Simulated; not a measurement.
# ZnCdS₂: electron bands

ZnCdS₂ (space group P3m1, No. 156), a = 3.885 Å and c = 6.461 Å. The bands below were calculated with the LDA functional (a plane-wave cutoff of 420 eV and 9 × 9 × 4 k-points). Dots are the computed points. Zero is the top of the valence band.

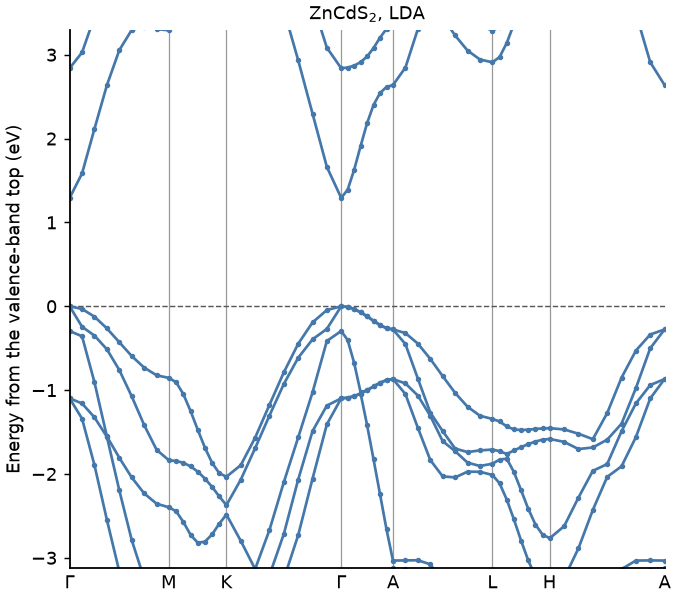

Both band edges lie at Γ on this path. The gap is 1.29 eV and direct on this path, to within 0.01 eV. LDA as a rule gives too small a gap, so the measured one is probably larger. The run leaves out spin–orbit coupling, which splits some of these bands by up to a few tenths of an eV. The run says nothing on whether this crystal structure is the stable one.

| point | highest filled (eV) | lowest empty (eV) | difference (eV) |
| --- | --- | --- | --- |
| Γ | 0.00 | 1.29 | 1.29 |
| M | −0.85 | 3.29 | 4.15 |
| K | −2.03 | 3.84 | 5.88 |
| A | −0.28 | 2.64 | 2.91 |
| L | −1.34 | 2.91 | 4.25 |
| H | −1.45 | 4.04 | 5.49 |

Some of these levels lie outside the frame of the plot.

Run time: 11 s on 4 threads of Intel Xeon Platinum 8488C (Sapphire Rapids), shared host (SCF, dense-mesh levels and bands, from a saved state, LDA, ZnCdS2, 4 atoms, k-mesh 9×9×4, cutoff 420 eV, dense mesh 18×18×8). The earlier runs whose files it reads are not counted.
